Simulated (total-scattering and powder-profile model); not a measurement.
# Reading a structure type from G(r)

The pair distribution function below belongs to a cubic compound of boron and phosphorus in the ratio 1 : 1. It was computed for neutrons, with data up to Q = 30 Å⁻¹. What is the structure, and how long is the edge of its cell?

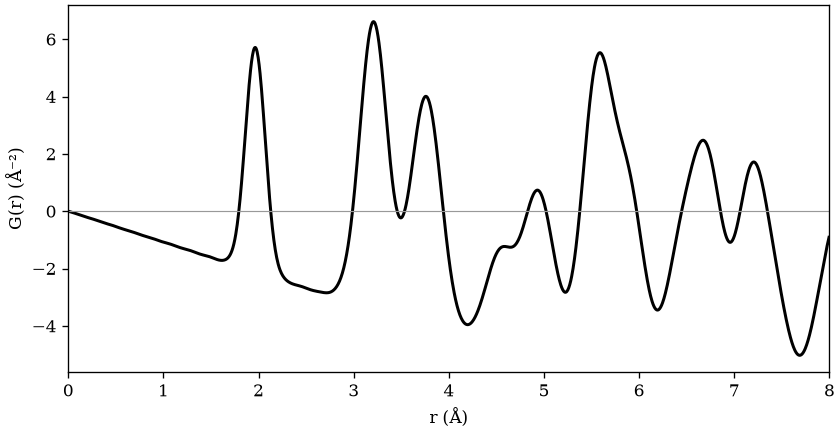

**Solution.** The first three peaks stand at 1.96 Å, 3.21 Å and 3.76 Å, in the ratio 1 : 1.64 : 1.92. For a compound AB the common cubic types give 1 : √2 : √3 (rock salt), 1 : 1.63 : 1.91 (zinc blende) and 1 : 1.15 : 1.63 (caesium chloride), so this is zinc blende. The edge is a = 4r₁/√3 = 4.53 Å; the structure of BP used for the curve has 4.538 Å.
